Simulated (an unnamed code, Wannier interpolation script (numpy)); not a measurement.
# Strain and the Hall conductivities of HfRu, part 2 of 2

How sensitive is the Hall response of HfRu to the lattice?

unnamed code; PBE, plane waves, spinors with spin–orbit coupling; Wannier interpolation.

So far. Step 7 (Berry-phase sums): The model follows the run's bands within 1.5 eV of the Fermi energy to 42 meV r.m.s. and 293 meV at worst, inside the 50 and 400 meV that were set as limits. Step 7 (Berry-phase sums): On the meshes from coarse to fine the spin Hall component z:xy at 300 K reads 198, 193 and 181 (hbar/e) S/cm. The last step changes it by about 7 %.

### 8. Self-consistent run, the unnamed code

Level of this step: PBE plane-wave DFT on spinors with spin-orbit coupling, PAW potentials (unnamed code).

The cell is changed (volume strain -0.060, counted from the unstrained cell), and the chain is run anew.

The cell differs from the one that the last finished run ended in (a 3.200 → 3.167 Å, b 3.200 → 3.167 Å, c 3.200 → 3.167 Å).

Contents of input.yaml:

```yaml
crystal:
  lattice:
    - [3.16700189, 0.0, 0.0]
    - [0.0, 3.16700189, 0.0]
    - [0.0, 0.0, 3.16700189]
  atoms:
    - { symbol: Hf, position: [0.0, 0.0, 0.0] }
    - { symbol: Ru, position: [0.5, 0.5, 0.5] }
kpoints:
  mp_grid: { grid: [7, 7, 7] }
  band_path:
    path:
      - [0.0, 0.0, 0.0]
      - [0.0, 0.5, 0.0]
      - [0.5, 0.5, 0.0]
      - [0.0, 0.0, 0.0]
      - [0.5, 0.5, 0.5]
      - [0.0, 0.5, 0.0]
    npoints: 15
scf:
  occupations: { method: fermi_dirac, width: 0.05 }
  n_extra_bands: 26
  max_iter: 120
hamiltonian:
  xc: pbe
magnetization:
  noncollinear: true
  spin_orbit: true
output:
  write_bands: true
  eigenvalues: true
checkpoint:
  write: ck
```

Command:

```
> dft run input.yaml --threads 2 --pin off --max-ram 5120MiB --backend cpu --events-out ev --progress --plain --runs-dir out
```

Numbers of over 12 decimals in the logs are rounded to 6 here.

The log of the run:

```text
[...]
Crystal: 2 atoms, lattice volume = 31.765 Å³
Basis set: ecut = 420 eV, 619 PW (Γ)
Bands: 68, of which v1, the nominal top of the filled ones, is band 42 counted from 1 (41 counted from 0)
Symmetry: 48 space group operations + 48 with time reversal
[...]
k-points: 20 of 343
Projection manifold: j_resolved (fully-relativistic pseudo-atomic orbitals)
[...]
k-point 0: bands = [... 38 lower, 22.5687, 22.5687, 22.7955, 22.7955, 26.6399, 26.6399, 26.6399, 26.6399, ... 22 higher]
  k-point 1: bands = [... 38 lower, 22.6132, 22.6132, 22.8432, 22.8432, 26.0946, 26.0946, 26.8104, 26.8104, ... 22 higher]
  k-point 2: bands = [... 38 lower, 22.6169, 22.6169, 23.1222, 23.1222, 24.8169, 24.8169, 26.8290, 26.8290, ... 22 higher]
  k-point 19: bands = [... 38 lower, 22.4160, 22.4160, 22.4589, 22.4589, 24.8451, 24.8451, 24.8716, 24.8716, ... 22 higher]
[key lines of the parts left out:]
SCF converged after 10 iterations
Magnetization: |M| = 0.0000 μB,  M = (+0.0000, +0.0000, +0.0000) μB
Free energy (F): -21621.698580 eV
Fermi energy:    24.426786 eV
```

Wall time 18 s (2 threads of Arm Neoverse V1, shared host); peak memory 0.5 GiB.

This step gave:

| Quantity | Value |
| --- | --- |
| Fermi energy | 24.43 eV |

The run, held to time reversal, converged; its Fermi energy lies at 24.43 eV on this program's zero.

### 9. Overlaps and projections

The Wannier step is made anew for this run.

Trial orbitals: Hf 6s, Hf 6p, Hf 5d, Ru 5s, Ru 5p and Ru 4d (36 spinor functions). The windows are counted from the Fermi energy of the run before: outer to 39.4 eV above it, frozen to 3.0 eV.

input.yaml, the sections that differ from step 8:

```yaml
kpoints:
  mp_grid: { grid: [7, 7, 7] }
checkpoint:
  read: ck
output:
  wannier:
    kmesh: [4, 4, 4]
    projections:
      - { species: Hf, l: s, shell: 6 }
      - { species: Hf, l: p, shell: 6 }
      - { species: Hf, l: d, shell: 5 }
      - { species: Ru, l: s, shell: 5 }
      - { species: Ru, l: p, shell: 5 }
      - { species: Ru, l: d, shell: 4 }
    seedname: w
    disentanglement: { window: [16.16, 63.8], frozen_window: [16.16, 27.43] }
# crystal, scf, hamiltonian, magnetization: as in step 8
```

The log of the run:

```text
[...]
Crystal: 2 atoms, lattice volume = 31.765 Å³
Basis set: ecut = 420 eV, 619 PW (Γ)
Bands: 68, of which v1, the nominal top of the filled ones, is band 42 counted from 1 (41 counted from 0)
Symmetry: 48 space group operations + 48 with time reversal
[...]
k-points: 20 of 343
Projection manifold: j_resolved (fully-relativistic pseudo-atomic orbitals)
[...]
k-point 0: bands = [... 38 lower, 22.5687, 22.5687, 22.7955, 22.7955, 26.6399, 26.6399, 26.6399, 26.6399, ... 22 higher]
  k-point 1: bands = [... 38 lower, 22.6132, 22.6132, 22.8432, 22.8432, 26.0946, 26.0946, 26.8104, 26.8104, ... 22 higher]
  k-point 2: bands = [... 38 lower, 22.6169, 22.6169, 23.1222, 23.1222, 24.8169, 24.8169, 26.8290, 26.8290, ... 22 higher]
  k-point 19: bands = [... 38 lower, 22.4160, 22.4160, 22.4589, 22.4589, 24.8451, 24.8451, 24.8716, 24.8716, ... 22 higher]
[key lines of the parts left out:]
SCF converged after 2 iterations
Magnetization: |M| = 0.0000 μB,  M = (+0.0000, +0.0000, +0.0000) μB
Free energy (F): -21621.698580 eV
Fermi energy:    24.426786 eV
```

It took 32 s on 2 threads; peak memory 0.74 GiB; 61 s of CPU time.

The run warns that some states missed the solver's threshold; the test on the path below shows whether that reached the model.

The run wrote the overlaps, projections and energies for the next step.

### 10. Sums over the zone

The script again builds its own model from the overlaps and sums it.

Contents of berry.in:

```
seed = w
model = projections
fermi_energy = 24.42679
temperature = 300
threads = 2
electrons = 12
meshes = 20 20 20  44 44 44  68 68 68
reduce_mesh = true
outer_window = 16.16 62.58
frozen_window = 16.16 27.43
subspace_iterations = 15
spread_steps = 150
start = atomic
l_leaves_out = 2 5  # p shells of the metals
broadening = 0.1
bands_file = bands.tsv
path = 0 0 0  0 0.5 0  0.5 0.5 0  0 0 0  0.5 0.5 0.5  0 0.5 0
check_window = 1.5
```

Command:

```
> python berry.py berry.in
```

The log of the run:

```text
Wannier interpolation of Berry-phase quantities

 bands 102, functions 36, k-points 64 (4 4 4), neighbours 6
 states in the outer window: 60 to 70; frozen: 16 to 20
 subspace: Omega_I = 33.6861 A^2 after 15 iterations; least singular value of the projections 3.17e-02; spread descent 150 steps; share on the trial orbitals 0.9866
 total spread 40.5612 A^2
   n      centre (A)                     spread (A^2)
   1   -0.9031    0.0000    0.0000     1.2858
   2   -0.9031   -0.0001    0.0000     1.2858
   3    0.0000    0.0000    0.9031     1.2858
   4    0.0000    0.0000    0.9031     1.2858
   5    0.9031    0.0000    0.0000     1.2858
   6    0.9031   -0.0001    0.0000     1.2857
[...]
sums are averaged over 96 operations of the point group (48 with time reversal)
 Fermi level of the model for 12 electrons at 300 K: 24.4660 eV (+39 meV from the typed one)

 bands on the path within 1.5 eV of the Fermi level: miss against the run's own, r.m.s. 37.2 meV, largest 178 meV (566 levels)
 model ready after 20 s

 anomalous Hall conductivity at the Fermi level (S/cm)
   mesh            T = 0: yz          zx          xy    |  T: yz          zx          xy       seconds   points summed
   20   20   20          0.0         0.0         0.0  |         0.0         0.0         0.0      13.3      8000
   44   44   44          0.0         0.0         0.0  |         0.0         0.0         0.0       5.9      3584
   68   68   68          0.0         0.0         0.0  |         0.0         0.0         0.0      17.1     10560
 mesh 20 20 20: spin Hall z:xy x:yz y:zx     177.1     177.1     177.1; orbital    2787.5    2787.5    2787.5; Nernst   0.000   0.000   0.000
 mesh 44 44 44: spin Hall z:xy x:yz y:zx     186.9     186.9     186.9; orbital    2766.2    2766.2    2766.2; Nernst   0.000   0.000   0.000
 mesh 68 68 68: spin Hall z:xy x:yz y:zx     171.0     171.0     171.0; orbital    2751.4    2751.4    2751.4; Nernst   0.000   0.000   0.000
 largest part removed by the averaging on the shifted mesh 20 20 20 (noise of model and mesh): ahc 0, shc 75, ohc 88

 at the Fermi level, T = 300 K: states below 12.000, density of states 0.412 /eV a cell
[...]
plasma energies xx yy zz (eV):    4.598    4.598    4.598
[...]
spin Hall conductivity ((hbar/e) S/cm); rows current, columns field
   x         0.0        0.0        0.0
             0.0        0.0      171.0
             0.0     -171.0        0.0
   y         0.0        0.0     -171.0
             0.0        0.0        0.0
           171.0        0.0        0.0
   z         0.0      171.0        0.0
          -171.0        0.0        0.0
             0.0        0.0        0.0
 orbital (atom-centred) Hall conductivity ((hbar/e) S/cm); rows current, columns field
   x         0.0        0.0        0.0
             0.0        0.0     2751.4
             0.0    -2751.4        0.0
   y         0.0        0.0    -2751.4
             0.0        0.0        0.0
          2751.4        0.0        0.0
   z         0.0     2751.4        0.0
         -2751.4        0.0        0.0
             0.0        0.0        0.0
[...]
done after 56 s
```

The job ended after 56 s (2 threads; peak memory 0.45 GiB; 95 s of CPU time).

Counting electrons on the dense mesh moves the Fermi energy by +39 meV from the typed one; the mesh and smearing of the self-consistent run and the miss of the model all enter. All sums of the script use the moved value.

The model follows the run's bands within 1.5 eV of the Fermi energy to 37 meV r.m.s. and 178 meV at worst, inside the 50 and 400 meV that were set as limits.

On the meshes from coarse to fine the spin Hall component z:xy at 300 K reads 177, 187 and 171 (hbar/e) S/cm. The last step changes it by about 9 %.

### 11. Side by side

```
                 run  spin Hall conductivity ((hbar/e) S/cm)  miss along the path near the Fermi energy, r.m.s. (eV)  core-minutes
          unstrained                                     159                                                  0.0335           3.2
volume strain -0.030                                     181                                                  0.0416           3.6
volume strain -0.060                                     171                                                  0.0372           3.6
```

The runs together, line z:xy. Spin Hall conductivity, z:xy against shift of the Fermi energy, zero at the neutral filling; values in (hbar/e) S/cm:

```
shift of the Fermi energy (eV)  unstrained  volume strain -0.030  volume strain -0.060
                          -1.4        3.50                  58.2                  83.6
                          -1.2        63.3                   102                   114
                          -1.0        84.9                   126                   136
                          -0.8         104                   131                   132
                          -0.6         112                   136                   136
                          -0.4         121                   143                   142
                          -0.2         132                   153                   151
                           0.0         159                   181                   171
                           0.2         232                   243                   228
                           0.4         429                   413                   372
                           0.6         587                   690                   751
                           0.8         529                   584                   616
                           1.0         512                   472                   491
                           1.2         632                   601                   642
                           1.4         409                   500                   630
```

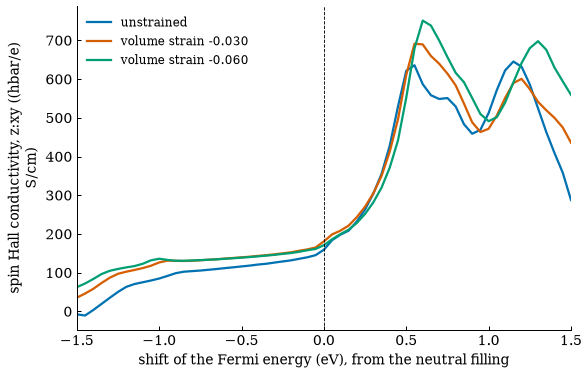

Spin Hall conductivity, z:xy, plotted against shift of the Fermi energy.

The three components z:xy, x:yz and y:zx, in (ħ/e) S/cm:

```
                 run  z:xy  x:yz  y:zx
          unstrained   159   159   159
volume strain -0.030   181   181   181
volume strain -0.060   171   171   171
```

### 12. Results

```yaml
spin_hall_conductivity_z_xy_unstrained: 159 (hbar/e) S/cm
spin_hall_conductivity_z_xy_volume_strain_minus_0p030: 181 (hbar/e) S/cm
spin_hall_conductivity_z_xy_volume_strain_minus_0p060: 171 (hbar/e) S/cm
```

In words: The three components, equal by symmetry, span 159 to 181 (ħ/e) S/cm over the 3 runs whose values stand. Atoms moved with the cell and were not relaxed. The key l_leaves_out is set in some of the runs alone, so the orbital Hall values in their logs rest on different operators. Only the intrinsic part is computed; wherever there are carriers, scattering adds side-jump and skew parts of either sign.

[Logs and program files are shortened in this print: banners, set-up blocks, solver, clock and traceback lines can be left out without a mark of their own.]

[Logs are printed without paths, hosts, clocks, repeated set-up lines and the standing remarks that a program may print on its own settings, such as how far it seeks lower states.]

[Hosts, paths, dates, database ids (printed as entryN), source tags and the programs' standing remarks are cut or masked in the printed files.]

[Where a cell is said to come from a database of computed structures, the database is the Materials Project.]

[Lattice constants of own cells that a recipe calls measured were typed without a cited source.]
